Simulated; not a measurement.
# Density of states of 1T-SnSe₂ trilayer

1T-SnSe₂ trilayer, a = 3.811 Å in the plane. Calculated with the PBEsol functional (a plane-wave cutoff of 420 eV and 12 × 12 × 1 k-points). The curves are smoothed (Gaussian, σ = 0.12 eV). Zero is the top of the valence band.

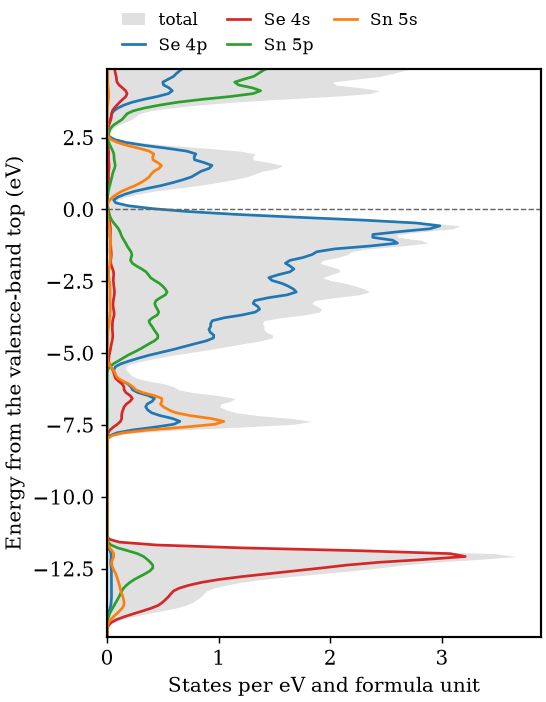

The uppermost 1 eV of the filled states is almost purely Se 4p (94 %). Above the gap of 0.5 eV, the first 1.5 eV of empty states are a mix of Se 4p (60 %) and Sn 5s (31 %). On a band path, which meets the edges better than this mesh, the gap is 0.4 eV. The tallest filled peak in the plot stands near −12.1 eV and is mainly Se 4s (87 %). Two groups of filled states stand apart in the plot, 4.1 eV from each other: 12 electrons per formula unit between −7.7 and 0.0 eV (Se 4p leads) and 4 electrons per formula unit between −14.3 and −11.8 eV (Se 4s leads).

PBEsol as a rule gives too small a gap. Spin–orbit coupling is left out; with Se and Sn it would split and shift some states.

Measured cost: 54 s on 4 threads of Intel Xeon at 2.50GHz (Skylake/Cascade Lake), shared host (SCF, states at listed k-points and DOS, PBEsol, SnSe2, 9 atoms, k-mesh 12×12×1, cutoff 420 eV).
